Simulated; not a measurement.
**BH4 (doublet): PBE, r2SCAN, PBE0, B3LYP, r2SCAN0, wB97M-V over a scan of the distance B1–H4 along a hydrogen transfer, cc-pVTZ**

Aim: run BH4 (doublet) with these functionals over a scan of the distance B1–H4 along a hydrogen transfer, and hold them against the top wave-function level at the same points.

Program: an electronic-structure code, Gaussian basis. Level of theory: cc-pVTZ, all electrons in the functionals. These are calculated values, not measurements.

To be run: PBE, r2SCAN, PBE0, B3LYP, r2SCAN0, wB97M-V, at 1.194 Å; 1.266 Å; 1.412 Å; 1.558 Å; 1.704 Å.

3 further runs of the same task are left out: 3 for a known fault of the program.

## Step 1: The geometry

The geometry derives from fragments relaxed apart (PBE0/def2-TZVP) and kept rigid, so it is no stationary point. A hydrogen atom is moved between rigid fragments.

5 atoms, charge 0, spin multiplicity 2.

Atoms are counted from 1 here; the program's logs count them from 0.

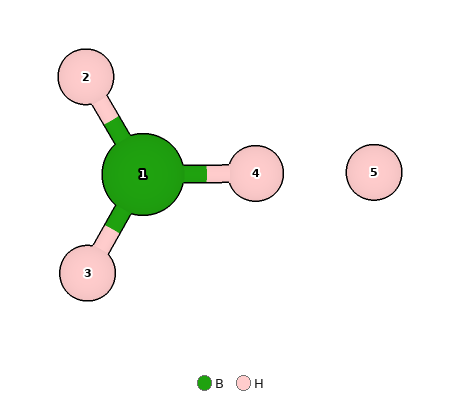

The structure; boron green, hydrogen pink; atoms are numbered from 1 in the order of the file.

No dispersion term is added; wB97M-V holds VV10 nonlocal correlation. B3LYP takes the VWN-RPA correlation.

The geometry shown and the zero of energy belong to the point 1.194 Å. The yardstick, UCCSDT(Q), and other wave-function levels (R restricted, U unrestricted, valence and pair active spaces) come from earlier runs.

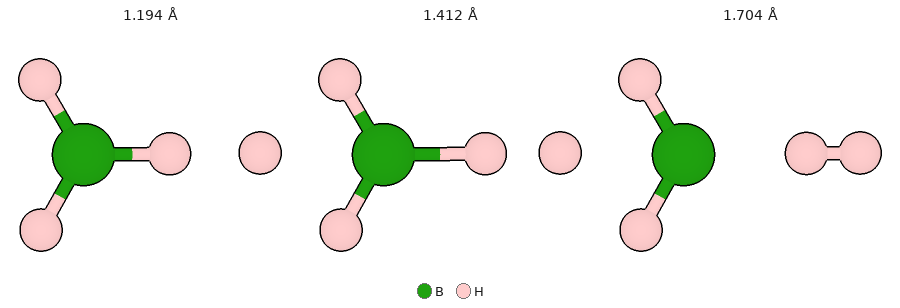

Three points of the scan; sticks are drawn by distance.

## Step 2: PBE, 1.194 Å

in.yaml reads:

```yaml
crystal:
  periodic: [false, false, false]
  atoms:
    - {symbol: B, position_ang: [-0.166306, 0.000000, 0.000000]}
    - {symbol: H, position_ang: [-0.763040, 1.033571, 0.000000]}
    - {symbol: H, position_ang: [-0.763040, -1.033571, 0.000000]}
    - {symbol: H, position_ang: [1.027159, 0.000000, 0.000000]}
    - {symbol: H, position_ang: [2.282694, 0.000000, 0.000000]}
basis:
  gaussian: {orbitals: cc-pVTZ}
magnetization: {spin_polarized: true, initial_magnetization: 1}
hamiltonian: {xc: {name: PBE}}
output: {orbitals: {seedname: orbitals}}
```

Started as:

```sh
$ dft run in.yaml --threads 2 --pin off --events-out ev --progress --plain --max-ram 24576MiB --backend cuda --devices 0, --max-vram 18GiB
```

The log of the run (excerpt; [...] marks lines left out):

```text
Functional definition: PBE
  name "PBE"
  cite "Perdew, Burke & Ernzerhof, Phys. Rev. Lett. 77, 3865 (1996) doi:10.1103/PhysRevLett.77.3865"
  parent pbe
[...]
452 factors; their error is unknown
[...]
mean field -735.90584864 eV, -27.0440411225 hartree, gradient 3.9e-5 eV, S^2 0.752394; 0 other end points of the search recorded, 0 dependent functions left out
reference -735.90588228 eV, -27.0440423590 hartree; 5, 4 occupied and 81, 82 virtual orbitals, 452 factors
Total energy: -735.90588228 eV, -27.0440423590 hartree
```

Wall time 11 s (1 × H100 (card shared with other runs) with 2 threads of AMD EPYC 7R13, shared host); peak host memory 0.75 GiB.

From the report: ⟨S²⟩ of the determinant 0.752 (pure doublet: 0.75).

## Step 3: PBE, 1.266 Å

in.yaml reads:

```yaml
crystal:
  periodic: [false, false, false]
  atoms:
    - {symbol: B, position_ang: [-0.171232, 0.000000, 0.000000]}
    - {symbol: H, position_ang: [-0.767965, 1.033571, 0.000000]}
    - {symbol: H, position_ang: [-0.767965, -1.033571, 0.000000]}
    - {symbol: H, position_ang: [1.094768, 0.000000, 0.000000]}
    - {symbol: H, position_ang: [2.277768, 0.000000, 0.000000]}
basis:
  gaussian: {orbitals: cc-pVTZ}
magnetization: {spin_polarized: true, initial_magnetization: 1}
hamiltonian: {xc: {name: PBE}}
output: {orbitals: {seedname: orbitals}}
```

The command is unchanged.

The log of the run (excerpt; [...] marks lines left out):

```text
Functional definition: PBE
  name "PBE"
  cite "Perdew, Burke & Ernzerhof, Phys. Rev. Lett. 77, 3865 (1996) doi:10.1103/PhysRevLett.77.3865"
  parent pbe
[...]
452 factors; their error is unknown
[...]
mean field -735.92138244 eV, -27.0446119793 hartree, gradient 1.5e-5 eV, S^2 0.753187; 3 other end points of the search recorded, 0 dependent functions left out
reference -735.92141613 eV, -27.0446132172 hartree; 5, 4 occupied and 81, 82 virtual orbitals, 452 factors
Total energy: -735.92141613 eV, -27.0446132172 hartree
```

Run time: 4.5 s. Hardware: 1 × H100 (card shared with other runs) with 2 threads of AMD EPYC 7R13, shared host; peak host memory 0.76 GiB.

From the report: ⟨S²⟩ of the determinant 0.753 (pure doublet: 0.75).

From 1.194 Å: -0.4 kcal/mol.

## Step 4: PBE, 1.412 Å

in.yaml reads:

```yaml
crystal:
  periodic: [false, false, false]
  atoms:
    - {symbol: B, position_ang: [-0.181146, 0.000000, 0.000000]}
    - {symbol: H, position_ang: [-0.777880, 1.033571, 0.000000]}
    - {symbol: H, position_ang: [-0.777880, -1.033571, 0.000000]}
    - {symbol: H, position_ang: [1.230854, 0.000000, 0.000000]}
    - {symbol: H, position_ang: [2.267854, 0.000000, 0.000000]}
basis:
  gaussian: {orbitals: cc-pVTZ}
magnetization: {spin_polarized: true, initial_magnetization: 1}
hamiltonian: {xc: {name: PBE}}
output: {orbitals: {seedname: orbitals}}
```

Launched as before.

The log of the run (excerpt; [...] marks lines left out):

```text
Functional definition: PBE
  name "PBE"
  cite "Perdew, Burke & Ernzerhof, Phys. Rev. Lett. 77, 3865 (1996) doi:10.1103/PhysRevLett.77.3865"
  parent pbe
[...]
452 factors; their error is unknown
[...]
mean field -735.85453738 eV, -27.0421554687 hartree, gradient 1.6e-5 eV, S^2 0.754921; 4 other end points of the search recorded, 0 dependent functions left out
reference -735.85457106 eV, -27.0421567065 hartree; 5, 4 occupied and 81, 82 virtual orbitals, 452 factors
Total energy: -735.85457106 eV, -27.0421567065 hartree
```

It took 9 s on 1 × H100 (card shared with other runs) with 2 threads of AMD EPYC 7R13, shared host; peak host memory 0.75 GiB.

From the report: ⟨S²⟩ of the determinant 0.755 (pure doublet: 0.75).

From 1.194 Å: +1.2 kcal/mol.

## Step 5: PBE, 1.558 Å

in.yaml reads:

```yaml
crystal:
  periodic: [false, false, false]
  atoms:
    - {symbol: B, position_ang: [-0.191061, 0.000000, 0.000000]}
    - {symbol: H, position_ang: [-0.787794, 1.033571, 0.000000]}
    - {symbol: H, position_ang: [-0.787794, -1.033571, 0.000000]}
    - {symbol: H, position_ang: [1.366939, 0.000000, 0.000000]}
    - {symbol: H, position_ang: [2.257939, 0.000000, 0.000000]}
basis:
  gaussian: {orbitals: cc-pVTZ}
magnetization: {spin_polarized: true, initial_magnetization: 1}
hamiltonian: {xc: {name: PBE}}
output: {orbitals: {seedname: orbitals}}
```

The command is unchanged.

The log of the run (excerpt; [...] marks lines left out):

```text
Functional definition: PBE
  name "PBE"
  cite "Perdew, Burke & Ernzerhof, Phys. Rev. Lett. 77, 3865 (1996) doi:10.1103/PhysRevLett.77.3865"
  parent pbe
[...]
452 factors; their error is unknown
[...]
mean field -735.82337435 eV, -27.0410102484 hartree, gradient 2.1e-5 eV, S^2 0.755028; 4 other end points of the search recorded, 0 dependent functions left out
reference -735.82340822 eV, -27.0410114931 hartree; 5, 4 occupied and 81, 82 virtual orbitals, 452 factors
Total energy: -735.82340822 eV, -27.0410114931 hartree
```

Run time: 3.4 s. Hardware: 1 × H100 (card shared with other runs) with 2 threads of AMD EPYC 7R13, shared host; peak host memory 0.75 GiB.

From the report: ⟨S²⟩ of the determinant 0.755 (pure doublet: 0.75).

From 1.194 Å: +1.9 kcal/mol.

## Step 6: PBE, 1.704 Å

in.yaml reads:

```yaml
crystal:
  periodic: [false, false, false]
  atoms:
    - {symbol: B, position_ang: [-0.200976, 0.000000, 0.000000]}
    - {symbol: H, position_ang: [-0.797709, 1.033571, 0.000000]}
    - {symbol: H, position_ang: [-0.797709, -1.033571, 0.000000]}
    - {symbol: H, position_ang: [1.503024, 0.000000, 0.000000]}
    - {symbol: H, position_ang: [2.248024, 0.000000, 0.000000]}
basis:
  gaussian: {orbitals: cc-pVTZ}
magnetization: {spin_polarized: true, initial_magnetization: 1}
hamiltonian: {xc: {name: PBE}}
output: {orbitals: {seedname: orbitals}}
```

Same command.

The log of the run (excerpt; [...] marks lines left out):

```text
Functional definition: PBE
  name "PBE"
  cite "Perdew, Burke & Ernzerhof, Phys. Rev. Lett. 77, 3865 (1996) doi:10.1103/PhysRevLett.77.3865"
  parent pbe
[...]
452 factors; their error is unknown
[...]
mean field -735.74407373 eV, -27.0380960044 hartree, gradient 1.7e-5 eV, S^2 0.753428; 4 other end points of the search recorded, 0 dependent functions left out
reference -735.74410904 eV, -27.0380973020 hartree; 5, 4 occupied and 81, 82 virtual orbitals, 452 factors
Total energy: -735.74410904 eV, -27.0380973020 hartree
```

It took 5.5 s on 1 × H100 (card shared with other runs) with 2 threads of AMD EPYC 7R13, shared host; peak host memory 0.75 GiB.

From the report: ⟨S²⟩ of the determinant 0.753 (pure doublet: 0.75).

From 1.194 Å: +3.7 kcal/mol.

## Step 7: r2SCAN, 1.194 Å

in.yaml reads:

```yaml
crystal:
  periodic: [false, false, false]
  atoms:
    - {symbol: B, position_ang: [-0.166306, 0.000000, 0.000000]}
    - {symbol: H, position_ang: [-0.763040, 1.033571, 0.000000]}
    - {symbol: H, position_ang: [-0.763040, -1.033571, 0.000000]}
    - {symbol: H, position_ang: [1.027159, 0.000000, 0.000000]}
    - {symbol: H, position_ang: [2.282694, 0.000000, 0.000000]}
basis:
  gaussian: {orbitals: cc-pVTZ}
magnetization: {spin_polarized: true, initial_magnetization: 1}
hamiltonian: {xc: {name: r2SCAN}}
```

Same command.

The log of the run (excerpt; [...] marks lines left out):

```text
Functional definition: r2SCAN
  name "r2SCAN"
  cite "Furness, Kaplan, Ning, Perdew & Sun, J. Phys. Chem. Lett. 11, 8208 (2020) doi:10.1021/acs.jpclett.0c02405"
  cite "Furness, Kaplan, Ning, Perdew & Sun, J. Phys. Chem. Lett. 11, 9248 (2020) doi:10.1021/acs.jpclett.0c03077"
  parent r2scan
[...]
452 factors; their error is unknown
[...]
mean field -736.91008497 eV, -27.0809461269 hartree, gradient 6.5e-5 eV, S^2 0.754331; 0 other end points of the search recorded, 0 dependent functions left out
reference -736.91009768 eV, -27.0809465940 hartree; 5, 4 occupied and 81, 82 virtual orbitals, 452 factors
Total energy: -736.91009768 eV, -27.0809465940 hartree
```

It took 4.9 s on 1 × H100 (card shared with other runs) with 2 threads of AMD EPYC 7R13, shared host; peak host memory 0.77 GiB.

From the report: ⟨S²⟩ of the determinant 0.754 (pure doublet: 0.75).

## Step 8: r2SCAN, 1.266 Å

in.yaml reads:

```yaml
crystal:
  periodic: [false, false, false]
  atoms:
    - {symbol: B, position_ang: [-0.171232, 0.000000, 0.000000]}
    - {symbol: H, position_ang: [-0.767965, 1.033571, 0.000000]}
    - {symbol: H, position_ang: [-0.767965, -1.033571, 0.000000]}
    - {symbol: H, position_ang: [1.094768, 0.000000, 0.000000]}
    - {symbol: H, position_ang: [2.277768, 0.000000, 0.000000]}
basis:
  gaussian: {orbitals: cc-pVTZ}
magnetization: {spin_polarized: true, initial_magnetization: 1}
hamiltonian: {xc: {name: r2SCAN}}
```

Launched as before.

The log of the run (excerpt; [...] marks lines left out):

```text
Functional definition: r2SCAN
  name "r2SCAN"
  cite "Furness, Kaplan, Ning, Perdew & Sun, J. Phys. Chem. Lett. 11, 8208 (2020) doi:10.1021/acs.jpclett.0c02405"
  cite "Furness, Kaplan, Ning, Perdew & Sun, J. Phys. Chem. Lett. 11, 9248 (2020) doi:10.1021/acs.jpclett.0c03077"
  parent r2scan
[...]
452 factors; their error is unknown
[...]
mean field -736.91011727 eV, -27.0809473140 hartree, gradient 7.9e-5 eV, S^2 0.755918; 0 other end points of the search recorded, 0 dependent functions left out
reference -736.91012995 eV, -27.0809477801 hartree; 5, 4 occupied and 81, 82 virtual orbitals, 452 factors
Total energy: -736.91012995 eV, -27.0809477801 hartree
```

Run time: 7.5 s. Hardware: 1 × H100 (card shared with other runs) with 2 threads of AMD EPYC 7R13, shared host; peak host memory 0.76 GiB.

From the report: ⟨S²⟩ of the determinant 0.756 (pure doublet: 0.75).

From 1.194 Å: 0.0 kcal/mol.

## Step 9: r2SCAN, 1.412 Å

in.yaml reads:

```yaml
crystal:
  periodic: [false, false, false]
  atoms:
    - {symbol: B, position_ang: [-0.181146, 0.000000, 0.000000]}
    - {symbol: H, position_ang: [-0.777880, 1.033571, 0.000000]}
    - {symbol: H, position_ang: [-0.777880, -1.033571, 0.000000]}
    - {symbol: H, position_ang: [1.230854, 0.000000, 0.000000]}
    - {symbol: H, position_ang: [2.267854, 0.000000, 0.000000]}
basis:
  gaussian: {orbitals: cc-pVTZ}
magnetization: {spin_polarized: true, initial_magnetization: 1}
hamiltonian: {xc: {name: r2SCAN}}
output: {forces: true}
```

The command is unchanged.

The log of the run:

```text
Functional definition: r2SCAN
  name "r2SCAN"
  cite "Furness, Kaplan, Ning, Perdew & Sun, J. Phys. Chem. Lett. 11, 8208 (2020) doi:10.1021/acs.jpclett.0c02405"
  cite "Furness, Kaplan, Ning, Perdew & Sun, J. Phys. Chem. Lett. 11, 9248 (2020) doi:10.1021/acs.jpclett.0c03077"
  parent r2scan
  parameter k0 = 0.174
  parameter k1 = 0.065
  parameter a1 = 4.9479
  exchange = r2scan_x(k0 = k0, k1 = k1, a1 = a1)
  correlation = r2scan_c
452 factors; their error is unknown
mean field evaluation 1: about -736.0033 eV, gradient 1.0e1 eV
mean field evaluation 2: about -736.4280 eV, gradient 7.2e0 eV
mean field evaluation 4: about -736.8257 eV, gradient 2.4e-1 eV
mean field evaluation 8: about -736.8127 eV, gradient 5.9e-3 eV
mean field evaluation 16: about -735.6813 eV, gradient 7.2e0 eV
mean field -736.81268352 eV, -27.0773666899 hartree, gradient 5.2e-5 eV, S^2 0.759769; 1 other end points of the search recorded, 0 dependent functions left out
the calculation of the forces begins
reference -736.81269626 eV, -27.0773671581 hartree; 5, 4 occupied and 81, 82 virtual orbitals, 452 factors
Total energy: -736.81269626 eV, -27.0773671581 hartree
Atom 0 at    -0.181146     0.000000     0.000000 Å, force     0.138486     0.000000     0.000000 eV/Å
Atom 1 at    -0.777880     1.033571     0.000000 Å, force     0.201840     0.052968    -0.000000 eV/Å
Atom 2 at    -0.777880    -1.033571     0.000000 Å, force     0.201840    -0.052968    -0.000000 eV/Å
Atom 3 at     1.230854     0.000000     0.000000 Å, force    -0.591492     0.000000     0.000000 eV/Å
Atom 4 at     2.267854     0.000000     0.000000 Å, force     0.049325    -0.000000    -0.000000 eV/Å
Dipole moment:    -0.192798     0.000000    -0.000000 e Å
```

Run time: 4.1 s. Hardware: 1 × H100 (card shared with other runs) with 2 threads of AMD EPYC 7R13, shared host; peak host memory 0.76 GiB.

From the report: ⟨S²⟩ of the determinant 0.760 (pure doublet: 0.75).

From 1.194 Å: +2.2 kcal/mol.

## Step 10: r2SCAN, 1.558 Å

in.yaml reads:

```yaml
crystal:
  periodic: [false, false, false]
  atoms:
    - {symbol: B, position_ang: [-0.191061, 0.000000, 0.000000]}
    - {symbol: H, position_ang: [-0.787794, 1.033571, 0.000000]}
    - {symbol: H, position_ang: [-0.787794, -1.033571, 0.000000]}
    - {symbol: H, position_ang: [1.366939, 0.000000, 0.000000]}
    - {symbol: H, position_ang: [2.257939, 0.000000, 0.000000]}
basis:
  gaussian: {orbitals: cc-pVTZ}
magnetization: {spin_polarized: true, initial_magnetization: 1}
hamiltonian: {xc: {name: r2SCAN}}
output: {forces: true}
```

The command is unchanged.

The log of the run:

```text
Functional definition: r2SCAN
  name "r2SCAN"
  cite "Furness, Kaplan, Ning, Perdew & Sun, J. Phys. Chem. Lett. 11, 8208 (2020) doi:10.1021/acs.jpclett.0c02405"
  cite "Furness, Kaplan, Ning, Perdew & Sun, J. Phys. Chem. Lett. 11, 9248 (2020) doi:10.1021/acs.jpclett.0c03077"
  parent r2scan
  parameter k0 = 0.174
  parameter k1 = 0.065
  parameter a1 = 4.9479
  exchange = r2scan_x(k0 = k0, k1 = k1, a1 = a1)
  correlation = r2scan_c
452 factors; their error is unknown
mean field evaluation 1: about -736.0444 eV, gradient 1.0e1 eV
mean field evaluation 2: about -736.5453 eV, gradient 5.8e0 eV
mean field evaluation 4: about -736.7940 eV, gradient 2.7e-1 eV
mean field evaluation 8: about -736.7822 eV, gradient 3.6e-3 eV
mean field evaluation 16: about -736.7822 eV, gradient 4.2e-5 eV
mean field evaluation 32: about -736.6799 eV, gradient 3.5e0 eV
mean field -736.78222460 eV, -27.0762473450 hartree, gradient 4.7e-6 eV, S^2 0.760585; 4 other end points of the search recorded, 0 dependent functions left out
the calculation of the forces begins
reference -736.78223745 eV, -27.0762478174 hartree; 5, 4 occupied and 81, 82 virtual orbitals, 452 factors
Total energy: -736.78223745 eV, -27.0762478174 hartree
Atom 0 at    -0.191061     0.000000     0.000000 Å, force    -0.521722     0.000000    -0.000000 eV/Å
Atom 1 at    -0.787794     1.033571     0.000000 Å, force     0.228369     0.097068     0.000000 eV/Å
Atom 2 at    -0.787794    -1.033571     0.000000 Å, force     0.228369    -0.097068     0.000000 eV/Å
Atom 3 at     1.366939     0.000000     0.000000 Å, force     0.105935     0.000000    -0.000000 eV/Å
Atom 4 at     2.257939     0.000000     0.000000 Å, force    -0.040951     0.000000     0.000000 eV/Å
Dipole moment:    -0.166575    -0.000000    -0.000000 e Å
```

Wall time 4.4 s (1 × H100 (card shared with other runs) with 2 threads of AMD EPYC 7R13, shared host); peak host memory 0.77 GiB.

From the report: ⟨S²⟩ of the determinant 0.761 (pure doublet: 0.75).

From 1.194 Å: +2.9 kcal/mol.

## Step 11: r2SCAN, 1.704 Å

in.yaml reads:

```yaml
crystal:
  periodic: [false, false, false]
  atoms:
    - {symbol: B, position_ang: [-0.200976, 0.000000, 0.000000]}
    - {symbol: H, position_ang: [-0.797709, 1.033571, 0.000000]}
    - {symbol: H, position_ang: [-0.797709, -1.033571, 0.000000]}
    - {symbol: H, position_ang: [1.503024, 0.000000, 0.000000]}
    - {symbol: H, position_ang: [2.248024, 0.000000, 0.000000]}
basis:
  gaussian: {orbitals: cc-pVTZ}
magnetization: {spin_polarized: true, initial_magnetization: 1}
hamiltonian: {xc: {name: r2SCAN}}
```

Same command.

The log of the run (excerpt; [...] marks lines left out):

```text
Functional definition: r2SCAN
  name "r2SCAN"
  cite "Furness, Kaplan, Ning, Perdew & Sun, J. Phys. Chem. Lett. 11, 8208 (2020) doi:10.1021/acs.jpclett.0c02405"
  cite "Furness, Kaplan, Ning, Perdew & Sun, J. Phys. Chem. Lett. 11, 9248 (2020) doi:10.1021/acs.jpclett.0c03077"
  parent r2scan
[...]
452 factors; their error is unknown
[...]
mean field -736.74338119 eV, -27.0748198760 hartree, gradient 2.2e-5 eV, S^2 0.757425; 4 other end points of the search recorded, 0 dependent functions left out
reference -736.74339387 eV, -27.0748203423 hartree; 5, 4 occupied and 81, 82 virtual orbitals, 452 factors
Total energy: -736.74339387 eV, -27.0748203423 hartree
```

Wall time 2.2 s (1 × H100 (card shared with other runs) with 2 threads of AMD EPYC 7R13, shared host); peak host memory 0.77 GiB.

From the report: ⟨S²⟩ of the determinant 0.757 (pure doublet: 0.75).

From 1.194 Å: +3.8 kcal/mol.

## Step 12: PBE0, 1.194 Å

in.yaml reads:

```yaml
crystal:
  periodic: [false, false, false]
  atoms:
    - {symbol: B, position_ang: [-0.166306, 0.000000, 0.000000]}
    - {symbol: H, position_ang: [-0.763040, 1.033571, 0.000000]}
    - {symbol: H, position_ang: [-0.763040, -1.033571, 0.000000]}
    - {symbol: H, position_ang: [1.027159, 0.000000, 0.000000]}
    - {symbol: H, position_ang: [2.282694, 0.000000, 0.000000]}
basis:
  gaussian: {orbitals: cc-pVTZ}
magnetization: {spin_polarized: true, initial_magnetization: 1}
hamiltonian: {xc: {name: PBE0}}
output: {orbitals: {seedname: orbitals}}
```

Launched as before.

The log of the run (excerpt; [...] marks lines left out):

```text
Functional definition: PBE0
  name "PBE0"
  cite "Adamo & Barone, J. Chem. Phys. 110, 6158 (1999) doi:10.1063/1.478522"
  cite "Perdew, Burke & Ernzerhof, Phys. Rev. Lett. 77, 3865 (1996) doi:10.1103/PhysRevLett.77.3865"
  parent pbe
[...]
452 factors; their error is unknown
[...]
mean field -736.26193233 eV, -27.0571269569 hartree, gradient 3.6e-5 eV, S^2 0.753512; 0 other end points of the search recorded, 0 dependent functions left out
reference -736.26195753 eV, -27.0571278829 hartree; 5, 4 occupied and 81, 82 virtual orbitals, 452 factors
Total energy: -736.26195753 eV, -27.0571278829 hartree
```

It took 2.7 s on 1 × H100 (card shared with other runs) with 2 threads of AMD EPYC 7R13, shared host; peak host memory 0.77 GiB.

From the report: ⟨S²⟩ of the determinant 0.754 (pure doublet: 0.75).

## Step 13: PBE0, 1.266 Å

in.yaml reads:

```yaml
crystal:
  periodic: [false, false, false]
  atoms:
    - {symbol: B, position_ang: [-0.171232, 0.000000, 0.000000]}
    - {symbol: H, position_ang: [-0.767965, 1.033571, 0.000000]}
    - {symbol: H, position_ang: [-0.767965, -1.033571, 0.000000]}
    - {symbol: H, position_ang: [1.094768, 0.000000, 0.000000]}
    - {symbol: H, position_ang: [2.277768, 0.000000, 0.000000]}
basis:
  gaussian: {orbitals: cc-pVTZ}
magnetization: {spin_polarized: true, initial_magnetization: 1}
hamiltonian: {xc: {name: PBE0}}
output: {orbitals: {seedname: orbitals}}
```

The command is unchanged.

The log of the run (excerpt; [...] marks lines left out):

```text
Functional definition: PBE0
  name "PBE0"
  cite "Adamo & Barone, J. Chem. Phys. 110, 6158 (1999) doi:10.1063/1.478522"
  cite "Perdew, Burke & Ernzerhof, Phys. Rev. Lett. 77, 3865 (1996) doi:10.1103/PhysRevLett.77.3865"
  parent pbe
[...]
452 factors; their error is unknown
[...]
mean field -736.25632364 eV, -27.0569208413 hartree, gradient 6.6e-6 eV, S^2 0.755015; 0 other end points of the search recorded, 0 dependent functions left out
reference -736.25634888 eV, -27.0569217689 hartree; 5, 4 occupied and 81, 82 virtual orbitals, 452 factors
Total energy: -736.25634888 eV, -27.0569217689 hartree
```

Wall time 7.5 s (1 × H100 (card shared with other runs) with 2 threads of AMD EPYC 7R13, shared host); peak host memory 0.76 GiB.

From the report: ⟨S²⟩ of the determinant 0.755 (pure doublet: 0.75).

From 1.194 Å: +0.1 kcal/mol.

[end of part 1 of 3]
